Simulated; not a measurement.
# C₂H₈BClSe: single points with varied inputs

Aim: run C₂H₈BClSe under a spread of inputs, and see what each costs and gives.

Program: an electronic-structure code, Gaussian basis. Level of theory: the settings change from run to run. These are calculated values, not measurements.

### 1 The relaxed structure

The structure was relaxed beforehand with PBE0-D4 in a triple-zeta def2 set.

13 atoms, charge 0, spin multiplicity 1.

Atoms are counted from 1 here; the program's logs count them from 0.

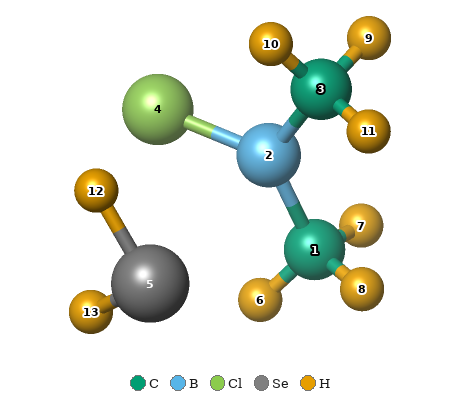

The geometry (carbon teal, boron blue, chlorine green, selenium grey, hydrogen amber); atoms are numbered from 1 in the order of the file.

### 2 LC-wPBE/STO-3G

Options: density fitting with def2-universal-jkfit, high accuracy, the search for lower states set to light.

in.yaml

```yaml
crystal:
  periodic: [false, false, false]
  atoms:
    - {symbol: C, position_ang: [-1.593201, 0.067926, -0.340661]}
    - {symbol: B, position_ang: [-0.078742, -0.069198, -0.687473]}
    - {symbol: C, position_ang: [0.759123, -1.367354, -0.474275]}
    - {symbol: Cl, position_ang: [0.673238, 1.250029, -1.619875]}
    - {symbol: Se, position_ang: [0.865777, 1.205843, 2.241471]}
    - {symbol: H, position_ang: [-1.920043, 1.099839, -0.206256]}
    - {symbol: H, position_ang: [-2.159303, -0.329276, -1.195227]}
    - {symbol: H, position_ang: [-1.879894, -0.525079, 0.530065]}
    - {symbol: H, position_ang: [0.592933, -2.008822, -1.351443]}
    - {symbol: H, position_ang: [1.834110, -1.190814, -0.419761]}
    - {symbol: H, position_ang: [0.435260, -1.937465, 0.398708]}
    - {symbol: H, position_ang: [2.136322, 1.338423, 1.521077]}
    - {symbol: H, position_ang: [0.354718, 2.431147, 1.618351]}
basis:
  gaussian: {orbitals: STO-3G, fitting: {mean_field: def2-universal-jkfit}}
hamiltonian: {xc: {name: LC-wPBE}}
accuracy: high
scf: {lower_state_search: light}
output: {forces: true}
```

Run with:

```console
dft run in.yaml --threads 4 --pin off --events-out ev --progress --plain --max-ram 11315MiB
```

Output:

```text
Functional definition: LC-wPBE
  name "LC-wPBE"
  cite "Vydrov & Scuseria, J. Chem. Phys. 125, 234109 (2006) doi:10.1063/1.2409292"
  cite "Heyd & Scuseria, J. Chem. Phys. 120, 7274 (2004) doi:10.1063/1.1668634"
  cite "Ernzerhof & Perdew, J. Chem. Phys. 109, 3313 (1998) doi:10.1063/1.476928"
  cite "Perdew, Burke & Ernzerhof, Phys. Rev. Lett. 77, 3865 (1996) doi:10.1103/PhysRevLett.77.3865"
  parent pbe
  parameter omega = 0.4/bohr
  exchange = pbe_x_sr(omega) + exact_x_lr(omega)
  correlation = pbe_c
763 factors; integrals over basis functions are off by at most 1.8e-2 eV
763 factors; integrals over basis functions are off by at most 1.8e-8 eV
mean field evaluation 1: about -79841.6370 eV, gradient 1.8e1 eV
mean field evaluation 2: about -79843.1441 eV, gradient 6.2e0 eV
mean field evaluation 4: about -79843.2823 eV, gradient 1.8e-1 eV
mean field evaluation 8: about -79843.2944 eV, gradient 2.2e-3 eV
mean field evaluation 16: about -79843.2944 eV, gradient 1.2e-7 eV
mean field -79843.29438717 eV, -2934.1869489997 hartree, gradient 3.0e-8 eV, S^2 0.000000; 0 other end points of the search recorded, 0 dependent functions left out
the calculation of the forces begins
reference -79843.29438717 eV, -2934.1869489997 hartree; 38, 38 occupied and 12, 12 virtual orbitals, 763 factors
Total energy: -79843.29438717 eV, -2934.1869489997 hartree
Atom 0 at    -1.593201     0.067926    -0.340661 Å, force    -0.293789    -0.116660    -0.105053 eV/Å
Atom 1 at    -0.078742    -0.069198    -0.687473 Å, force     0.071090     0.103208     0.145338 eV/Å
Atom 2 at     0.759123    -1.367354    -0.474275 Å, force     0.021261    -0.308934    -0.122900 eV/Å
Atom 3 at     0.673238     1.250029    -1.619875 Å, force     0.120807     0.204781    -0.073843 eV/Å
Atom 4 at     0.865777     1.205843     2.241471 Å, force     0.212872     0.409322    -0.696871 eV/Å
Atom 5 at    -1.920043     1.099839    -0.206256 Å, force     0.002456     0.110199     0.066925 eV/Å
Atom 6 at    -2.159303    -0.329276    -1.195227 Å, force    -0.015169    -0.015964    -0.008156 eV/Å
Atom 7 at    -1.879894    -0.525079     0.530065 Å, force     0.019484    -0.005195     0.093936 eV/Å
Atom 8 at     0.592933    -2.008822    -1.351443 Å, force    -0.007931    -0.020340    -0.008572 eV/Å
Atom 9 at     1.834110    -1.190814    -0.419761 Å, force     0.102158     0.049308     0.061195 eV/Å
Atom 10 at     0.435260    -1.937465     0.398708 Å, force    -0.005719     0.010212     0.095390 eV/Å
Atom 11 at     2.136322     1.338423     1.521077 Å, force    -0.386802    -0.042580     0.291147 eV/Å
Atom 12 at     0.354718     2.431147     1.618351 Å, force     0.159283    -0.377357     0.261463 eV/Å
Dipole moment:    -0.065213    -0.114506     0.062510 e Å
```

Wall time 4.1 s (4 threads of AMD EPYC, shared host); peak memory 0.61 GiB.

Largest force 0.836 eV/Å, dipole 0.70 D.

### 3 RPBE/def2-mTZVPP

Options: unrestricted orbitals, atoms shaken by 0.08 Å.

in.yaml

```yaml
crystal:
  periodic: [false, false, false]
  atoms:
    - {symbol: C, position_ang: [-1.568028, 0.183227, -0.301292]}
    - {symbol: B, position_ang: [0.081800, -0.011940, -0.776379]}
    - {symbol: C, position_ang: [0.712364, -1.536841, -0.442924]}
    - {symbol: Cl, position_ang: [0.719770, 1.199322, -1.516392]}
    - {symbol: Se, position_ang: [0.827402, 1.327688, 2.224403]}
    - {symbol: H, position_ang: [-1.966849, 1.177308, -0.183351]}
    - {symbol: H, position_ang: [-2.281311, -0.365029, -1.237998]}
    - {symbol: H, position_ang: [-1.757831, -0.574819, 0.442282]}
    - {symbol: H, position_ang: [0.565314, -2.087130, -1.383773]}
    - {symbol: H, position_ang: [1.788741, -1.258114, -0.377431]}
    - {symbol: H, position_ang: [0.389020, -1.872988, 0.349777]}
    - {symbol: H, position_ang: [2.041528, 1.427107, 1.515992]}
    - {symbol: H, position_ang: [0.376333, 2.413171, 1.688287]}
basis:
  gaussian: {orbitals: def2-mTZVPP}
magnetization: {spin_polarized: true, initial_magnetization: 0}
hamiltonian: {xc: {name: RPBE}}
output: {forces: true}
```

Same command.

Output:

```text
Functional definition: RPBE
  name "RPBE"
  cite "Hammer, Hansen & Nørskov, Phys. Rev. B 59, 7413 (1999) doi:10.1103/PhysRevB.59.7413"
  cite "Perdew, Burke & Ernzerhof, Phys. Rev. Lett. 77, 3865 (1996) doi:10.1103/PhysRevLett.77.3865"
  parameter kappa = 0.804
  parameter beta = 0.06672455060314922
  exchange = rpbe_x(kappa = kappa, mu = beta*pi^2/3)
  correlation = pbe_c(beta = beta)
1638 factors; their error is unknown
mean field evaluation 1: about -80733.3165 eV, gradient 5.5e1 eV
mean field evaluation 2: about -80708.9126 eV, gradient 8.1e1 eV
mean field evaluation 4: about -80747.8539 eV, gradient 6.2e0 eV
mean field evaluation 8: about -80748.0415 eV, gradient 6.5e-2 eV
mean field evaluation 16: about -80747.9933 eV, gradient 1.1e-4 eV
mean field -80747.99331031 eV, -2967.4340211982 hartree, gradient 2.7e-5 eV, S^2 0.000000; 0 other end points of the search recorded, 0 dependent functions left out
the calculation of the forces begins
reference -80747.99335440 eV, -2967.4340228186 hartree; 38, 38 occupied and 122, 122 virtual orbitals, 1638 factors
Total energy: -80747.99335440 eV, -2967.4340228186 hartree
Atom 0 at    -1.568028     0.183227    -0.301292 Å, force     0.419805    -2.840557    -3.845113 eV/Å
Atom 1 at     0.081800    -0.011940    -0.776379 Å, force    -5.922400    -6.509903     4.712045 eV/Å
Atom 2 at     0.712364    -1.536841    -0.442924 Å, force     4.032782     6.717549    -9.195183 eV/Å
Atom 3 at     0.719770     1.199322    -1.516392 Å, force     3.744624     5.639481    -3.936917 eV/Å
Atom 4 at     0.827402     1.327688     2.224403 Å, force     0.817408    -5.295529     3.631937 eV/Å
Atom 5 at    -1.966849     1.177308    -0.183351 Å, force    -0.223033     0.481687     0.402036 eV/Å
Atom 6 at    -2.281311    -0.365029    -1.237998 Å, force     1.908073     1.586261     1.990496 eV/Å
Atom 7 at    -1.757831    -0.574819     0.442282 Å, force    -0.376800     0.166905     1.083554 eV/Å
Atom 8 at     0.565314    -2.087130    -1.383773 Å, force    -0.032867    -0.502969     0.305413 eV/Å
Atom 9 at     1.788741    -1.258114    -0.377431 Å, force    -0.073321    -0.797359     0.095177 eV/Å
Atom 10 at     0.389020    -1.872988     0.349777 Å, force    -3.589257    -3.996400     8.134872 eV/Å
Atom 11 at     2.041528     1.427107     1.515992 Å, force     1.500193     0.128021    -0.798263 eV/Å
Atom 12 at     0.376333     2.413171     1.688287 Å, force    -2.205207     5.222813    -2.580052 eV/Å
Dipole moment:     0.104194     0.132499    -0.045169 e Å
```

It took 7 s on 4 threads of AMD EPYC, shared host; peak memory 0.61 GiB.

Largest force 12.081 eV/Å, dipole 0.84 D, ⟨S²⟩ 0.000.

### 4 PBE0-DH/def2-SVPD

Set apart from the defaults: coordinates scaled by 1.05, the search for lower states set to full.

in.yaml

```yaml
crystal:
  periodic: [false, false, false]
  atoms:
    - {symbol: C, position_ang: [-1.672861, 0.071322, -0.357694]}
    - {symbol: B, position_ang: [-0.082679, -0.072657, -0.721847]}
    - {symbol: C, position_ang: [0.797080, -1.435721, -0.497989]}
    - {symbol: Cl, position_ang: [0.706899, 1.312530, -1.700869]}
    - {symbol: Se, position_ang: [0.909066, 1.266135, 2.353545]}
    - {symbol: H, position_ang: [-2.016045, 1.154831, -0.216569]}
    - {symbol: H, position_ang: [-2.267268, -0.345740, -1.254989]}
    - {symbol: H, position_ang: [-1.973889, -0.551333, 0.556568]}
    - {symbol: H, position_ang: [0.622580, -2.109263, -1.419015]}
    - {symbol: H, position_ang: [1.925816, -1.250355, -0.440749]}
    - {symbol: H, position_ang: [0.457023, -2.034338, 0.418643]}
    - {symbol: H, position_ang: [2.243139, 1.405344, 1.597131]}
    - {symbol: H, position_ang: [0.372454, 2.552704, 1.699268]}
basis:
  gaussian: {orbitals: def2-SVPD}
hamiltonian: {xc: {name: PBE0-DH}}
scf: {lower_state_search: full}
output: {forces: true}
```

Same command.

Output:

```text
Functional definition: PBE0-DH
  name "PBE0-DH"
  cite "Brémond & Adamo, J. Chem. Phys. 135, 024106 (2011) doi:10.1063/1.3604569"
  cite "Perdew, Burke & Ernzerhof, Phys. Rev. Lett. 77, 3865 (1996) doi:10.1103/PhysRevLett.77.3865"
  parameter a = 1/2
  parameter c = 1/8
  exchange = (1 - a)*pbe_x + a*exact_x
  correlation = (1 - c)*pbe_c + c*(mp2_os + mp2_ss)
1871 factors; integrals over basis functions are off by at most 1.3e-3 eV
mean field evaluation 1: about -80714.6944 eV, gradient 3.9e1 eV
mean field evaluation 2: about -80714.7565 eV, gradient 3.9e1 eV
mean field evaluation 4: about -80718.5021 eV, gradient 2.3e0 eV
mean field evaluation 8: about -80718.5190 eV, gradient 5.4e-2 eV
mean field evaluation 16: about -80718.5190 eV, gradient 7.9e-6 eV
mean field -80718.51902789 eV, -2966.3508612975 hartree, gradient 7.8e-6 eV, S^2 0.000000; 0 other end points of the search recorded, 0 dependent functions left out
17 core orbitals not correlated: weight in the atoms' cores, before any rotation towards them, 1.000 or more for the frozen orbitals, at most 0.000 for the correlated occupied ones
reference -80718.51906447 eV, -2966.3508626420 hartree; 21, 21 occupied and 154, 154 virtual orbitals, 1871 factors
second order -26.94999684 eV of doubles, -0.00000000 eV of singles
the calculation of the forces begins
Total energy: -80721.88781408 eV, -2966.4746619066 hartree
Atom 0 at    -1.672861     0.071322    -0.357694 Å, force     0.038906    -0.022407    -0.208998 eV/Å
Atom 1 at    -0.082679    -0.072657    -0.721847 Å, force    -0.185093    -0.298062    -0.058530 eV/Å
Atom 2 at     0.797080    -1.435721    -0.497989 Å, force    -0.054926     0.034608    -0.203745 eV/Å
Atom 3 at     0.706899     1.312530    -1.700869 Å, force    -0.671584    -1.180623     0.859105 eV/Å
Atom 4 at     0.909066     1.266135     2.353545 Å, force     0.749223     1.349792    -1.438857 eV/Å
Atom 5 at    -2.016045     1.154831    -0.216569 Å, force     0.504022    -1.444831    -0.183092 eV/Å
Atom 6 at    -2.267268    -0.345740    -1.254989 Å, force     0.819907     0.544277     1.171142 eV/Å
Atom 7 at    -1.973889    -0.551333     0.556568 Å, force     0.457037     0.832942    -1.219482 eV/Å
Atom 8 at     0.622580    -2.109263    -1.419015 Å, force     0.207678     0.918160     1.205731 eV/Å
Atom 9 at     1.925816    -1.250355    -0.440749 Å, force    -1.525796    -0.206251    -0.067432 eV/Å
Atom 10 at     0.457023    -2.034338     0.418643 Å, force     0.430509     0.848850    -1.218153 eV/Å
Atom 11 at     2.243139     1.405344     1.597131 Å, force    -1.304546    -0.124183     0.731363 eV/Å
Atom 12 at     0.372454     2.552704     1.699268 Å, force     0.534662    -1.252274     0.630947 eV/Å
Dipole moment:    -0.100428    -0.181043     0.167687 e Å
```

It took 32 s on 4 threads of AMD EPYC, shared host; peak memory 0.76 GiB.

Largest force 2.110 eV/Å, dipole 1.28 D.

### 5 BLYP/def2-mTZVPP

This run has multiplicity 3, D3(BJ) dispersion, the search for lower states set to off.

in.yaml

```yaml
crystal:
  periodic: [false, false, false]
  atoms:
    - {symbol: C, position_ang: [-1.593201, 0.067926, -0.340661]}
    - {symbol: B, position_ang: [-0.078742, -0.069198, -0.687473]}
    - {symbol: C, position_ang: [0.759123, -1.367354, -0.474275]}
    - {symbol: Cl, position_ang: [0.673238, 1.250029, -1.619875]}
    - {symbol: Se, position_ang: [0.865777, 1.205843, 2.241471]}
    - {symbol: H, position_ang: [-1.920043, 1.099839, -0.206256]}
    - {symbol: H, position_ang: [-2.159303, -0.329276, -1.195227]}
    - {symbol: H, position_ang: [-1.879894, -0.525079, 0.530065]}
    - {symbol: H, position_ang: [0.592933, -2.008822, -1.351443]}
    - {symbol: H, position_ang: [1.834110, -1.190814, -0.419761]}
    - {symbol: H, position_ang: [0.435260, -1.937465, 0.398708]}
    - {symbol: H, position_ang: [2.136322, 1.338423, 1.521077]}
    - {symbol: H, position_ang: [0.354718, 2.431147, 1.618351]}
basis:
  gaussian: {orbitals: def2-mTZVPP}
magnetization: {spin_polarized: true, initial_magnetization: 2}
hamiltonian: {xc: {name: BLYP}, dispersion: d3bj}
scf: {lower_state_search: off}
```

The command is unchanged.

Output:

```text
Functional definition: BLYP
  name "BLYP"
  cite "Becke, Phys. Rev. A 38, 3098 (1988) doi:10.1103/PhysRevA.38.3098"
  cite "Lee, Yang & Parr, Phys. Rev. B 37, 785 (1988) doi:10.1103/PhysRevB.37.785"
  parameter beta = 0.0042
  parameter a = 0.04918
  parameter b = 0.132
  parameter c = 0.2533
  parameter d = 0.349
  exchange = b88_x(beta = beta)
  correlation = lyp_c(a = a, b = b, c = c, d = d)
these checks for a lower state are left out or cut short: stability, starts, cluster_reference, orbital_swaps, neighbouring_geometries, increment
1638 factors; their error is unknown
mean field evaluation 1: about -80726.7091 eV, gradient 6.6e1 eV
mean field evaluation 2: about -80465.2713 eV, gradient 1.6e2 eV
mean field evaluation 4: about -80739.2278 eV, gradient 3.2e1 eV
mean field evaluation 8: about -80743.2522 eV, gradient 1.9e1 eV
mean field evaluation 16: about -80747.1193 eV, gradient 1.3e1 eV
mean field -80749.57745000 eV, -2967.4922372579 hartree, gradient 7.3e-6 eV, S^2 2.001992; 0 other end points of the search recorded, 0 dependent functions left out
reference -80749.57785542 eV, -2967.4922521569 hartree; 39, 37 occupied and 121, 123 virtual orbitals, 1638 factors
Total energy: -80750.23988204 eV, -2967.5165811864 hartree
Checks for a lower state left out: stability, starts, cluster_reference, orbital_swaps, neighbouring_geometries, increment
```

Wall time 6.5 s (4 threads of AMD EPYC, shared host); peak memory 0.61 GiB.

⟨S²⟩ 2.002.

### 6 wPBEh/aug-cc-pVDZ

This run has atoms shaken by 0.08 Å, density fitting with def2-universal-jkfit, high accuracy.

in.yaml

```yaml
crystal:
  periodic: [false, false, false]
  atoms:
    - {symbol: C, position_ang: [-1.546707, 0.177228, -0.240186]}
    - {symbol: B, position_ang: [-0.121892, 0.037798, -0.690793]}
    - {symbol: C, position_ang: [0.685771, -1.326976, -0.573650]}
    - {symbol: Cl, position_ang: [0.741594, 1.190860, -1.667725]}
    - {symbol: Se, position_ang: [1.000162, 1.177825, 2.288446]}
    - {symbol: H, position_ang: [-1.903885, 1.043283, -0.100000]}
    - {symbol: H, position_ang: [-2.037817, -0.247997, -1.167521]}
    - {symbol: H, position_ang: [-1.684458, -0.428726, 0.554772]}
    - {symbol: H, position_ang: [0.728163, -2.165837, -1.335615]}
    - {symbol: H, position_ang: [1.848893, -1.179260, -0.451021]}
    - {symbol: H, position_ang: [0.539621, -2.037372, 0.366285]}
    - {symbol: H, position_ang: [2.199448, 1.499841, 1.550691]}
    - {symbol: H, position_ang: [0.308876, 2.490776, 1.675448]}
basis:
  gaussian: {orbitals: aug-cc-pVDZ, fitting: {mean_field: def2-universal-jkfit}}
hamiltonian: {xc: {name: wPBEh}}
accuracy: high
output: {forces: true}
```

The command is unchanged.

Output:

```text
Functional definition: wPBEh
  name "wPBEh"
  cite "Heyd, Scuseria & Ernzerhof, J. Chem. Phys. 118, 8207 (2003) doi:10.1063/1.1564060"
  cite "Krukau, Vydrov, Izmaylov & Scuseria, J. Chem. Phys. 125, 224106 (2006) doi:10.1063/1.2404663"
  cite "Heyd & Scuseria, J. Chem. Phys. 120, 7274 (2004) doi:10.1063/1.1668634"
  cite "Ernzerhof & Perdew, J. Chem. Phys. 109, 3313 (1998) doi:10.1063/1.476928"
  cite "Perdew, Burke & Ernzerhof, Phys. Rev. Lett. 77, 3865 (1996) doi:10.1103/PhysRevLett.77.3865"
  parent pbe
  parameter a = 0.25
  parameter omega = 0.11/bohr
  exchange = wpbe_x - a*pbe_x_sr(omega) + a*exact_x_sr(omega)
  correlation = pbe_c
763 factors; integrals over basis functions are off by at most 3.9e-1 eV
763 factors; integrals over basis functions are off by at most 2.4e-7 eV
mean field evaluation 1: about -80723.5672 eV, gradient 7.5e1 eV
mean field evaluation 2: about -80710.2522 eV, gradient 9.7e1 eV
mean field evaluation 4: about -80737.5866 eV, gradient 6.6e0 eV
mean field evaluation 8: about -80737.7131 eV, gradient 3.5e-2 eV
mean field evaluation 16: about -80737.7131 eV, gradient 2.2e-6 eV
mean field -80737.71306612 eV, -2967.0562291923 hartree, gradient 2.0e-8 eV, S^2 0.000000; 0 other end points of the search recorded, 0 dependent functions left out
the calculation of the forces begins
reference -80737.71307729 eV, -2967.0562296029 hartree; 38, 38 occupied and 166, 166 virtual orbitals, 763 factors
Total energy: -80737.71307729 eV, -2967.0562296029 hartree
Atom 0 at    -1.546707     0.177228    -0.240186 Å, force     2.244977    -4.710302    -4.207894 eV/Å
Atom 1 at    -0.121892     0.037798    -0.690793 Å, force     1.576374    -1.875738    -0.251339 eV/Å
Atom 2 at     0.685771    -1.326976    -0.573650 Å, force     2.762252    -2.773686     2.150355 eV/Å
Atom 3 at     0.741594     1.190860    -1.667725 Å, force     0.262235     1.198120    -0.621878 eV/Å
Atom 4 at     1.000162     1.177825     2.288446 Å, force    -1.491378     1.686390    -0.505908 eV/Å
Atom 5 at    -1.903885     1.043283    -0.100000 Å, force    -2.876454     7.219612     1.080800 eV/Å
Atom 6 at    -2.037817    -0.247997    -1.167521 Å, force    -0.016292     0.059909     0.786436 eV/Å
Atom 7 at    -1.684458    -0.428726     0.554772 Å, force    -0.940368    -2.413580     2.804409 eV/Å
Atom 8 at     0.728163    -2.165837    -1.335615 Å, force    -0.662777     1.281363    -0.078447 eV/Å
Atom 9 at     1.848893    -1.179260    -0.451021 Å, force    -1.916962     0.308550    -0.360512 eV/Å
Atom 10 at     0.539621    -2.037372     0.366285 Å, force    -0.437933     1.673494    -1.323225 eV/Å
Atom 11 at     2.199448     1.499841     1.550691 Å, force     0.631425     0.085996    -0.342631 eV/Å
Atom 12 at     0.308876     2.490776     1.675448 Å, force     0.864901    -1.740128     0.869833 eV/Å
Dipole moment:    -0.106945    -0.071039     0.150758 e Å
```

Wall time 21 s (4 threads of AMD EPYC, shared host); peak memory 0.81 GiB.

Largest force 7.846 eV/Å, dipole 0.95 D.

(Continued in part 2 of 2.)
